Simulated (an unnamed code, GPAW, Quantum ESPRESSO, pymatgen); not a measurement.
**How much do settings and programs move the PBE cell of Mg2Si?**

A determination of Mg2Si (Inorganic Materials (USSR) (see: Izv.Akad.Nauk, Neorg.Mater.) 1 989 1965; from the Crystallography Open Database) has the symmetry Fm-3m by its coordinates and, in the standard setting, a = 6.3380 Å; the temperature isn't stated. Of 1 other database entry left by a screen for date, conditions and known doubts (one for each paper, copies merged, outliers from papers on other subjects dropped), 1 agrees within 0.3 % on the edges; its volume differs by +0.6 %. The runs start from another database entry of the same phase, one of these (a = 6.3500 Å). The calculations give a static lattice, without the thermal and zero-point expansion that the measured cell holds, so a cell somewhat smaller than measured can be the better one. Before PBE is judged against this, how far do numerical settings and the program move its result?

Program: the unnamed code. Level of theory: plane-wave DFT, scalar-relativistic, without spin-orbit coupling; levels PBE, program as each step says. Results are calculated unless marked as measured.

## (1) Set-up

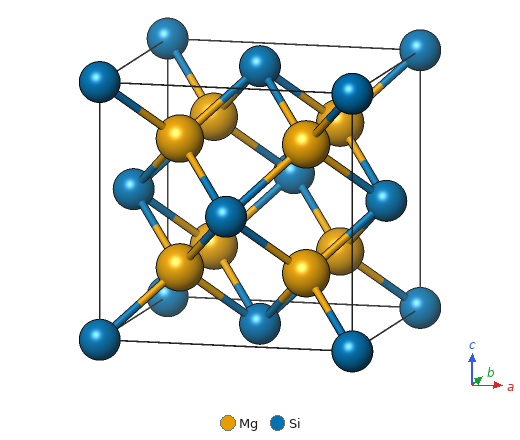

The starting structure, seen slightly off an axis (magnesium orange, silicon blue). This picture shows the conventional cell, with its axes. Some periodic images of atoms are drawn too.

## (2) PBE, the base run

PBE is the base level; it sets the cell against which the other runs are read. The cutoff is 420 eV.

Contents of input.yaml:

```yaml
crystal:
  lattice:
    - [0.0, 3.175, 3.175]
    - [3.175, 0.0, 3.175]
    - [3.175, 3.175, 0.0]
  atoms:
    - { symbol: Mg, position: [0.25, 0.25, 0.25] }
    - { symbol: Mg, position: [0.75, 0.75, 0.75] }
    - { symbol: Si, position: [0.0, 0.0, 0.0] }
kpoints:
  mp_grid: { grid: [9, 9, 9] }
scf:
  occupations: { method: fermi_dirac, width: 0.05 }
hamiltonian:
  xc: pbe
  pseudopotentials: { kind: paw }
relax:
  f_tol: 0.01
  max_steps: 60
  cell: { stress_tol: 0.02 }
output:
  forces: true
  stress: true
  write_density: true
  write_potential: true
  elf: true
  volumetric_format: npy
```

Run with:

```console
$ dft run input.yaml --threads 4 --pin off --max-ram 8192MiB --backend cpu --events-out ev --progress --plain --runs-dir out
```

Numbers of over 12 decimals in the logs are rounded to 6 here.

Log:

```text
Engine: dft, aarch64-unknown-linux-gnu
Pseudopotentials: kind: paw
Pseudopotential: Mg, paw, valence charge 10, recommended cutoff 420 eV (normal), Mg.paw
Pseudopotential: Si, paw, valence charge 4, recommended cutoff 420 eV (normal), Si.paw
Functional definition: PBE
  parameter kappa = 0.804
  parameter beta = 0.066725
  exchange = pbe_x(kappa = kappa, mu = beta*pi^2/3)
  correlation = pbe_c(beta = beta)
Crystal: 3 atoms, lattice volume = 64.012 Å³
Basis set: ecut = 420 eV, 1243 PW (Γ), exchange–correlation on 64×64×64 points (8 copies of the dense FFT grid, shifted against one another)
Bands: 16, of which v1, the nominal top of the filled ones, is band 12 counted from 1 (11 counted from 0)
Symmetry: 48 space group operations
Space group: Fm-3m (ITA 225), of the structure as read, at distance tolerance 4.0e-5 Å
k-points: 35 of 729
Non-local potential: Mg, projectors of the file, l = 0: 3, l = 1: 2, l = 2: 1
Non-local potential: Si, projectors of the file, l = 0: 2, l = 1: 2, l = 2: 2
PAW form: soft (Blöchl's): semilocal exchange-correlation on the pseudo side does not see the compensation charge
PAW one-centre angular grid: Mg, 110 points (default); XC on 64 Gauss nodes
PAW one-centre angular grid: Si, 110 points (default); XC on 64 Gauss nodes
Initial density: superposition of atomic densities (neutral atoms: chi_scale 0, normalization atom), corrected by the library's trained network
Initial wavefunctions: pseudopotential atomic-orbital guess
Functional: x = pbe(κ = 0.804, μ = 0.219515), c = pbe(β = 0.066725)
SCF iter   1: F=—  HF=-4483.901909 eV  |F-HF|=—  |Δ(HF+E_count)|=         —  Δρ=4.39e-3  dr2=3.26e-2  ethr=1.77e-3  ⟨swp⟩=5.4  Hψ=2823  notcnv=0
preconditioner: auto → none  [insulator: Δε(μ)=0.205 eV  Ē_g=7.010 eV  σ=0.050 eV  W_gap=0.77  n_scr=14 (ndim 8)  ℏωp=13.1 eV  f_vac=0.012  D(μ)=0.09/eV (n_scr^D=0)  ε∞_Penn≈4.5]
SCF iter   2: F=—  HF=-4483.891502 eV  |F-HF|=—  |Δ(HF+E_count)|=   1.04e-2  Δρ=1.06e-3  dr2=7.66e-4  ethr=1.36e-4  ⟨swp⟩=2.0  Hψ=1079  notcnv=0
SCF iter   3: F=—  HF=-4483.891591 eV  |F-HF|=—  |Δ(HF+E_count)|=   8.94e-5  Δρ=4.85e-4  dr2=1.79e-4  ethr=3.19e-6  ⟨swp⟩=1.1  Hψ=565  notcnv=0
SCF iter   4: F=—  HF=-4483.891631 eV  |F-HF|=—  |Δ(HF+E_count)|=   3.96e-5  Δρ=2.07e-5  dr2=2.51e-7  ethr=7.44e-7  ⟨swp⟩=1.7  Hψ=583  notcnv=0
SCF iter   5: F=—  HF=-4483.891623 eV  |F-HF|=—  |Δ(HF+E_count)|=   8.14e-6  Δρ=4.60e-6  dr2=9.25e-9  ethr=1.05e-9  ⟨swp⟩=3.0  Hψ=1018  notcnv=0
SCF iter   6: F=-4483.891623 eV  HF=-4483.891623 eV  |F-HF|=5.18e-11  |Δ(HF+E_count)|=   9.93e-9  Δρ=5.08e-7  dr2=2.20e-10  ethr=3.86e-11  ⟨swp⟩=5.1  Hψ=2815  notcnv=0
SCF 1 converged in 6 iterations: F = -4483.891623 eV  dr2 = 2.20e-10
  greatest PAW one-centre occupation: 1.000 electrons in one spin orbital (limit 2), on the Mg atom at site 1 (counted from 0), in its partial waves of l = 0
relax step   1: F+E_penalty+E_count = -4483.89162294 eV  Δ(F+E_penalty+E_count) = +0.000e0 eV  max|allowed force component| = 4.626e-17 eV/Å  Δτ_max = 0.0000 Å  P = +0.379 GPa  Ω = 64.012 Å³  (6 SCF iters, dr2 threshold 1.00e-7 eV, accepted)
[...]
relax step   2: F+E_penalty+E_count = -4483.89207326 eV  Δ(F+E_penalty+E_count) = -4.503e-4 eV  max|allowed force component| = 7.710e-17 eV/Å  Δτ_max = 0.0000 Å  P = -0.097 GPa  Ω = 64.572 Å³  energy of the carried Pulay correction = -3.648e-5 eV  (4 SCF iters, dr2 threshold 3.00e-7 eV, accepted)
[...]
relax step   3: F+E_penalty+E_count = -4483.89211611 eV  Δ(F+E_penalty+E_count) = -4.285e-5 eV  max|allowed force component| = 7.710e-17 eV/Å  Δτ_max = 0.0000 Å  P = -0.001 GPa  Ω = 64.457 Å³  energy of the carried Pulay correction = -2.901e-5 eV  (4 SCF iters, dr2 threshold 2.37e-8 eV, accepted)
[...]
relax step   4: F+E_penalty+E_count = -4483.89214220 eV  Δ(F+E_penalty+E_count) = -2.609e-5 eV  max|allowed force component| = 8.018e-17 eV/Å  Δτ_max = 0.0000 Å  P = -0.001 GPa  Ω = 64.457 Å³  stress off target by 5.34e-4 GPa  SCF on the basis re-selected at this cell (its energy is not comparable with the rows above)  (5 SCF iters)
basis re-selected at this cell: Δ(F+E_penalty+E_count) = -2.609e-5 eV, ΔP = +0.000 GPa vs the last step (what re-selecting the basis moved, of the pressure what is left beyond the Pulay correction that the steps carried, after the strain that the cell walked since its last selection, with what the two solves' SCF thresholds leave and, on support functions, any second-order correction that the steps lacked; it is no m [...]
SCF converged after 5 iterations
Free energy (F): -4483.892142 eV
Harris-Foulkes:  -4483.892142 eV  (|F-HF|=1.82e-12)
Internal energy: -4483.891633 eV  (E = F + TS)
E sigma→0 (E₀):  -4483.891887 eV
Entropy (-TS):   -0.000509 eV (-0.170 meV/atom)
Fermi energy:    5.968225 eV
--- Per-component energies (eV) ---
  E_band       = -705.378924
  E_kinetic    = 190.454378
  E_local      = -3404.766126  (includes V_loc(G=0)·N_el)
  E_nonlocal   = 216.880712
  E_hartree    = 1235.734578
  E_xc         = -112.625752
  E_vxc        = -120.877422  (∫ρ·V_xc dr)
  E_paw        = -1097.602649  (= ΣΔE_a)
  E_vpaw       = -58.539625  (= ΣTr[D̂ρ^β])
  E_aug_tail   = 0.000006  (compensation charges beyond the density's cutoff)
  E_ewald      = -1511.966780
  E_smearing   = -0.000509  (= −TS)
  E_closure    = 0.000000  (closes the sum)
  Σ components = -4483.892142   (vs F -4483.892142, Δ=0.00e0)
--- Forces (eV/Å), atoms counted from 1 ---
  atom   1  Mg     0.00000000     0.00000000     0.00000000
  atom   2  Mg    -0.00000000    -0.00000000    -0.00000000
  atom   3  Si    -0.00000000     0.00000000     0.00000000
  max |Σ_I F_I| component: 3.70e-17 eV/Å
--- Stress (GPa, compression-positive) ---
       -0.000534      -0.000000       0.000000
        0.000000      -0.000534       0.000000
       -0.000000       0.000000      -0.000534
  P = ⅓ Tr σ = -0.0005 GPa (-0.005 kbar)
--- Band table (eV; the first three rows and the last of 35) ---
  k-point 0: bands = [... 8 lower, -3.2528, 5.8271, 5.8271, 5.8271, 7.6674, 8.3955, 8.3955, 8.3955]
  k-point 1: bands = [... 8 lower, -3.1421, 4.8625, 5.7023, 5.7023, 7.8800, 8.6195, 8.6195, 8.9366]
  k-point 2: bands = [... 8 lower, -2.8231, 3.4049, 5.4588, 5.4588, 7.5570, 8.8673, 8.8673, 10.3167]
  k-point 34: bands = [... 8 lower, -1.2982, 2.0481, 2.4789, 3.3937, 8.3234, 8.9142, 9.3212, 10.6128]
--- Relaxed structure (3 steps of the walk, 3 accepted, 1 SCFs on fresh bases) ---
  F+E_penalty+E_count = -4483.89214220 eV   max|allowed force component| = 8.018e-17 eV/Å   (the final SCF, on the basis selected at the relaxed cell)
  cell:  # Å, volume = 64.4570 Å³
    - [0, 3.182340, 3.182340]
    - [3.182340, 0, 3.182340]
    - [3.182340, 3.182340, 0]
  atoms:
    - { symbol: Mg, position: [0.25, 0.25, 0.25] }
    - { symbol: Mg, position: [0.75, 0.75, 0.75] }
    - { symbol: Si, position: [0, 0, 0] }
```

The job ended after 2.4 s (4 threads of Arm Neoverse V2, shared host; peak memory 0.35 GiB).

Step by step:

| step | energy less that of the first step (eV) | largest force component (eV/Å) | pressure (GPa) | volume (Å³) |
| --- | --- | --- | --- | --- |
| 1 | 0.0000 | 0.0000 | 0.38 | 64.01 |
| 2 | -0.0004 | 0.0000 | -0.10 | 64.57 |
| 3 | -0.0005 | 0.0000 | 0.00 | 64.46 |
| 4* | -0.0005 | 0.0000 | 0.00 | 64.46 |

Relaxation steps marked * repeat the geometry before them on a plane-wave basis chosen anew for their cell, so energy and pressure can jump there.

Forces are held to the 48 operations that the run works with; a distortion that breaks them can't arise in this run.

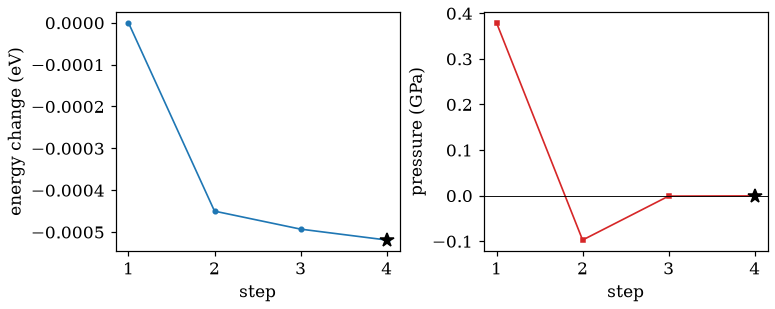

Energy and pressure along the relaxation. Stars mark steps on a basis chosen anew.

| conventional cell, symmetrised | before | after | change |
| --- | --- | --- | --- |
| a (Å) | 6.350 | 6.365 | +0.2 % |
| b (Å) | 6.350 | 6.365 | +0.2 % |
| c (Å) | 6.350 | 6.365 | +0.2 % |
| volume (Å³/atom) | 21.34 | 21.49 | +0.7 % |

Final coordinates:

```
Mg Si
1.0
     0.00000    3.18234    3.18234
     3.18234    0.00000    3.18234
     3.18234    3.18234    0.00000
Mg Si
2 1
Direct
  0.25000 0.25000 0.25000
  0.75000 0.75000 0.75000
  0.00000 0.00000 0.00000
```

Conventional cell: a = 6.3647 Å (+0.42 %); volume 21.486 Å³ an atom.

PBE: volume error +1.3 %.

## (3) PBE, k-mesh 4×4×4

This run takes the base input with another k-mesh, to see whether the cell has converged in Brillouin-zone sampling.

input.yaml, as its differences from that of step 2:

```diff
@@ -10,3 +10,3 @@
 kpoints:
-  mp_grid: { grid: [9, 9, 9] }
+  mp_grid: { grid: [4, 4, 4] }
 scf:
@@ -23,5 +23 @@
   stress: true
-  write_density: true
-  write_potential: true
-  elf: true
-  volumetric_format: npy
```

Log:

```text
[...]
Crystal: 3 atoms, lattice volume = 64.012 Å³
Basis set: ecut = 420 eV, 1243 PW (Γ), exchange–correlation on 64×64×64 points (8 copies of the dense FFT grid, shifted against one another)
Bands: 16, of which v1, the nominal top of the filled ones, is band 12 counted from 1 (11 counted from 0)
Symmetry: 48 space group operations
[...]
k-points: 8 of 64
[...]
-0.000000      -0.000000      -0.000393
  P = ⅓ Tr σ = -0.0004 GPa (-0.004 kbar)
--- Relaxed structure (3 steps of the walk, 3 accepted, 1 SCFs on fresh bases) ---
[...]
cell:  # Å, volume = 64.3865 Å³
    - [0, 3.181180, 3.181180]
    - [3.181180, 0, 3.181180]
    - [3.181180, 3.181180, 0]
  atoms:
    - { symbol: Mg, position: [0.25, 0.25, 0.25] }
    - { symbol: Mg, position: [0.750000, 0.750000, 0.750000] }
    - { symbol: Si, position: [0, 0, 0] }
[key lines of the parts left out:]
SCF converged after 6 iterations
Free energy (F): -4483.733674 eV
Fermi energy:    5.970133 eV
```

The job ended after 1 s (4 threads; peak memory 0.3 GiB; 2.6 s of CPU time).

Conventional cell: a = 6.3624 Å (+0.38 %); volume 21.462 Å³ an atom.

PBE, k-mesh 4×4×4: volume error +1.2 %, against +1.3 % for PBE; the edges move by 0.04 % at most.

## (4) PBE, cutoff 600 eV

This run takes the base input with another plane-wave cutoff. Stress converges more slowly with the basis than energy does, so cells feel a low cutoff first.

input.yaml, as its differences from that of step 3:

```diff
@@ -10,3 +10,3 @@
 kpoints:
-  mp_grid: { grid: [4, 4, 4] }
+  mp_grid: { grid: [9, 9, 9] }
 scf:
@@ -23 +23,3 @@
   stress: true
+basis:
+  ecutwfc: 600
```

Log:

```text
[...]
Crystal: 3 atoms, lattice volume = 64.012 Å³
Basis set: ecut = 600 eV, 2109 PW (Γ), exchange–correlation on 72×72×72 points (8 copies of the dense FFT grid, shifted against one another)
Bands: 16, of which v1, the nominal top of the filled ones, is band 12 counted from 1 (11 counted from 0)
Symmetry: 48 space group operations
[...]
k-points: 35 of 729
[...]
-0.000000      -0.000000      -0.000965
  P = ⅓ Tr σ = -0.0010 GPa (-0.010 kbar)
--- Relaxed structure (3 steps of the walk, 3 accepted, 1 SCFs on fresh bases) ---
[...]
cell:  # Å, volume = 64.4540 Å³
    - [0, 3.182291, 3.182291]
    - [3.182291, 0, 3.182291]
    - [3.182291, 3.182291, 0]
  atoms:
    - { symbol: Mg, position: [0.25, 0.25, 0.25] }
    - { symbol: Mg, position: [0.750000, 0.750000, 0.750000] }
    - { symbol: Si, position: [0, 0, 0] }
[key lines of the parts left out:]
SCF converged after 5 iterations
Free energy (F): -4483.892918 eV
Fermi energy:    5.968465 eV
```

It took 2.9 s on 4 threads; peak memory 0.39 GiB.

Conventional cell: a = 6.3646 Å (+0.42 %); volume 21.485 Å³ an atom.

PBE, cutoff 600 eV: volume error +1.3 %, against +1.3 % for PBE; the edges move by 0.00 % at most.

## (5) PBE, k-mesh 12×12×12

This run takes the base input with another k-mesh, to see whether the cell has converged in Brillouin-zone sampling.

input.yaml, as its differences from that of step 4:

```diff
@@ -10,3 +10,3 @@
 kpoints:
-  mp_grid: { grid: [9, 9, 9] }
+  mp_grid: { grid: [12, 12, 12] }
 scf:
@@ -23,3 +23 @@
   stress: true
-basis:
-  ecutwfc: 600
```

Log:

```text
[...]
Crystal: 3 atoms, lattice volume = 64.012 Å³
Basis set: ecut = 420 eV, 1243 PW (Γ), exchange–correlation on 64×64×64 points (8 copies of the dense FFT grid, shifted against one another)
Bands: 16, of which v1, the nominal top of the filled ones, is band 12 counted from 1 (11 counted from 0)
Symmetry: 48 space group operations
[...]
k-points: 72 of 1728
[...]
-0.000000      -0.000000      -0.000506
  P = ⅓ Tr σ = -0.0005 GPa (-0.005 kbar)
--- Relaxed structure (3 steps of the walk, 3 accepted, 1 SCFs on fresh bases) ---
[...]
cell:  # Å, volume = 64.4620 Å³
    - [0, 3.182423, 3.182423]
    - [3.182423, 0, 3.182423]
    - [3.182423, 3.182423, 0]
  atoms:
    - { symbol: Mg, position: [0.25, 0.25, 0.25] }
    - { symbol: Mg, position: [0.75, 0.75, 0.75] }
    - { symbol: Si, position: [0, 0, 0] }
[key lines of the parts left out:]
SCF converged after 5 iterations
Free energy (F): -4483.893665 eV
Fermi energy:    5.964838 eV
```

Run time: 3.5 s. Hardware: 4 threads; peak memory 0.38 GiB.

Conventional cell: a = 6.3648 Å (+0.42 %); volume 21.487 Å³ an atom.

PBE, k-mesh 12×12×12: volume error +1.3 %, against +1.3 % for PBE; the edges move by 0.00 % at most.

## (6) PBE, smearing 0.01 eV

This run takes the base input with another smearing width, since occupation smearing acts like an electronic temperature.

input.yaml, as its differences from that of step 5:

```diff
@@ -10,5 +10,5 @@
 kpoints:
-  mp_grid: { grid: [12, 12, 12] }
+  mp_grid: { grid: [9, 9, 9] }
 scf:
-  occupations: { method: fermi_dirac, width: 0.05 }
+  occupations: { method: fermi_dirac, width: 0.01 }
 hamiltonian:
```

Log:

```text
[...]
Crystal: 3 atoms, lattice volume = 64.012 Å³
Basis set: ecut = 420 eV, 1243 PW (Γ), exchange–correlation on 64×64×64 points (8 copies of the dense FFT grid, shifted against one another)
Bands: 16, of which v1, the nominal top of the filled ones, is band 12 counted from 1 (11 counted from 0)
Symmetry: 48 space group operations
[...]
k-points: 35 of 729
[...]
-0.000000      -0.000000      -0.000548
  P = ⅓ Tr σ = -0.0005 GPa (-0.005 kbar)
--- Relaxed structure (3 steps of the walk, 3 accepted, 1 SCFs on fresh bases) ---
[...]
cell:  # Å, volume = 64.4593 Å³
    - [0, 3.182380, 3.182380]
    - [3.182380, 0, 3.182380]
    - [3.182380, 3.182380, 0]
  atoms:
    - { symbol: Mg, position: [0.25, 0.25, 0.25] }
    - { symbol: Mg, position: [0.750000, 0.750000, 0.750000] }
    - { symbol: Si, position: [0, 0, 0] }
[key lines of the parts left out:]
SCF converged after 5 iterations
Free energy (F): -4483.892035 eV
Fermi energy:    5.972605 eV
```

Elapsed: 2.1 s, on 4 threads; peak memory 0.34 GiB; 6.6 s of CPU time.

Conventional cell: a = 6.3648 Å (+0.42 %); volume 21.486 Å³ an atom.

PBE, smearing 0.01 eV: volume error +1.3 %, against +1.3 % for PBE; the edges move by 0.00 % at most.

## (7) PBE (QE, GBRV)

PBE is run once more in Quantum ESPRESSO, as an independent check.

Contents of pw.in:

```
&control
  calculation = 'vc-relax'
  pseudo_dir = './'
  outdir = './tmp'
  disk_io = 'none'
  tstress = .true.
  tprnfor = .true.
  forc_conv_thr = 3.89e-04
  etot_conv_thr = 1.0e-4
  nstep = 60
/
&system
  ibrav = 0
  nat = 3
  ntyp = 2
  ecutwfc = 40
  ecutrho = 240
  occupations = 'smearing'
  smearing = 'fd'
  degauss = 0.00367
/
&electrons
  conv_thr = 1.5e-08
  mixing_beta = 0.4
  electron_maxstep = 120
/
&ions
/
&cell
  press_conv_thr = 0.3
/
ATOMIC_SPECIES
  Mg 24.305 mg_pbe_v1.4.uspp.F.UPF
  Si 28.085 si_pbe_v1.uspp.F.UPF
CELL_PARAMETERS angstrom
  0.00000000 3.17500000 3.17500000
  3.17500000 0.00000000 3.17500000
  3.17500000 3.17500000 0.00000000
ATOMIC_POSITIONS crystal
  Mg 0.25000000 0.25000000 0.25000000
  Mg 0.75000000 0.75000000 0.75000000
  Si 0.00000000 0.00000000 0.00000000
K_POINTS automatic
  9 9 9 0 0 0
```

Run with:

```console
$ OMP_NUM_THREADS=1 mpirun -n 4 pw.x -nk 4 -in pw.in > pw.x.log
```

Log:

```text
     [... banner and references ...]
Program PWSCF v.7.5 starts

          URL

     Parallel version (MPI & OpenMP), running on       4 processor cores
     Number of MPI processes:                 4
     Threads/MPI process:                     1

     MPI processes distributed on     1 nodes
     194190 MiB available memory on the printing compute node when the environment starts

     Current dimensions of program PWSCF are:
[...]
-0.00000000  -0.00000052  -0.00000000           -0.00       -0.08       -0.00
  -0.00000000  -0.00000000  -0.00000052           -0.00       -0.00       -0.08

     Message from routine punch:
     Nothing written, as per user request (disk_io='none')

     [... timings left out ...]
=------------------------------------------------------------------------------=
   JOB DONE.
=------------------------------------------------------------------------------=
[key lines of the parts left out:]
!    total energy              =    -260.27923191 Ry
the Fermi energy is     5.7911 ev
convergence has been achieved in  10 iterations
```

Conventional cell: a = 6.3628 Å (+0.39 %); volume 21.467 Å³ an atom.

PBE (QE, GBRV): volume error +1.2 %, against +1.3 % for PBE; the edges move by 0.03 % at most.

(Continued in part 2 of 2.)

[Logs are printed without paths, hosts, clocks, repeated set-up lines and the standing remarks that a program may print on its own settings, such as how far it seeks lower states.]

[Hosts, paths, dates, database ids (printed as entryN), source tags and the programs' standing remarks are cut or masked in the printed files.]

[Quantum ESPRESSO's closing line is left out.]
